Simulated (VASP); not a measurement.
# Phonon branches of PtSe₂

Sudovikovite (PtSe₂), trigonal, space group P3̄m1 (No. 164); a = 3.761 Å and c = 4.840 Å. Frequencies computed with PBEsol in VASP by finite displacements in a 3 × 3 × 2 supercell. The density of states is smoothed a little.

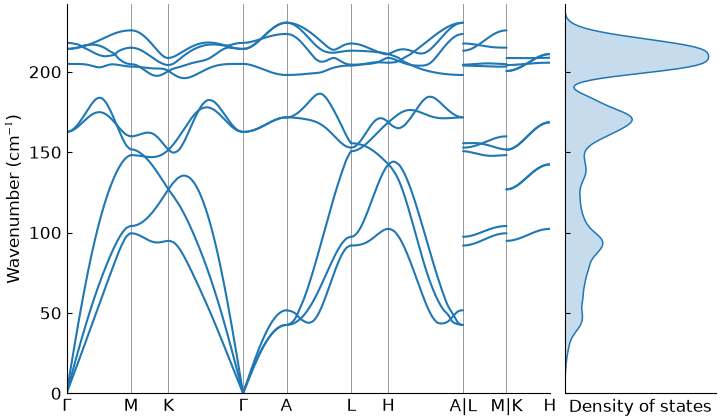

On the lines shown the spectrum ends at 231 cm⁻¹, at A. Next to Γ, towards M, the slopes of the three acoustic branches are 2.1, 2.9 and 4.8 km/s; these are the speeds of sound in that direction. The zero-point energy comes to 30 meV per atom.

| point | frequencies (cm⁻¹) |
| --- | --- |
| Γ | 0.0 (3×), 163 (2×), 205, 214 (2×), 218 |
| M | 99.5, 104, 148, 152, 160, 203, 205, 215, 226 |
| K | 94.8, 127 (2×), 152 (2×), 201 (2×), 204, 209 |
| A | 42.5 (2×), 51.6, 172 (2×), 198, 224, 231 (2×) |
| L | 91.9, 97.4, 151, 153, 156, 204, 204, 213, 218 |
| H | 102, 142 (2×), 169 (2×), 206, 209, 211 (2×) |

Measured cost: 67 min on 4 MPI ranks of AMD EPYC 7R43 (Zen 3), shared host (VASP, finite displacements, PBEsol, PtSe2, 54 atoms, k-mesh 3×3×3, cutoff 350 eV).
